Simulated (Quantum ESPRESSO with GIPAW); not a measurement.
# Chemical-shift anisotropy of ⁷⁷Se in H₂SeO₃

H₂SeO₃ (space group P2₁2₁2₁, No. 19). The magnetic shielding tensors come from a GIPAW calculation (PBEsol, Quantum ESPRESSO), with the atoms as given. The plot shows what the Se site would give in a powder that doesn't spin, from the shielding tensor alone; couplings to other nuclei are left out, and 4.8 ppm of broadening is added. No reference line is used, so all values count from the isotropic shift.

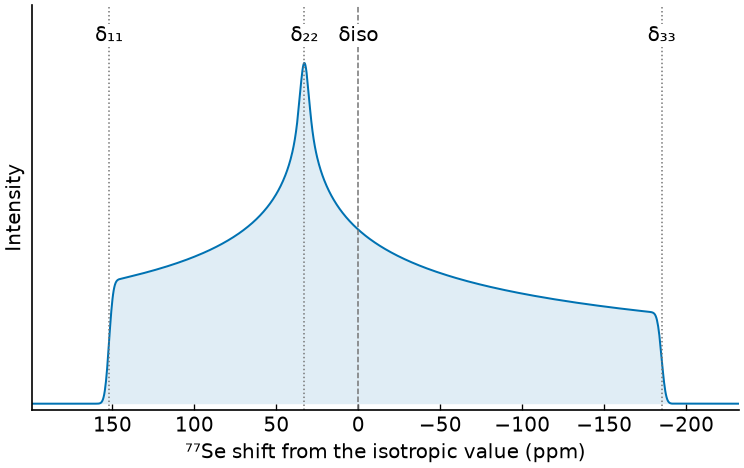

Each Se atom has three O at 1.67 to 1.76 Å. The pattern begins at δ₁₁ = 152.1 ppm, peaks at δ₂₂ = 32.9 ppm and ends at δ₃₃ = −185.0 ppm: the shifts with the field along each of the tensor's own axes. The span is 337.1 ppm and the skew 0.29. Fast spinning at the magic angle would gather all this into one line at zero, the mean of the three.

Cost of the run (Quantum ESPRESSO's gipaw.x, NMR shieldings, PBEsol, H2SeO3, 24 atoms, k-mesh 3×3×2, cutoff 65 Ry): 12 min of wall time on 8 MPI ranks of Arm Neoverse V2, shared host. The earlier runs whose files it reads are not counted.

[This study's Quantum ESPRESSO runs used a patched development version (8.0dev).]
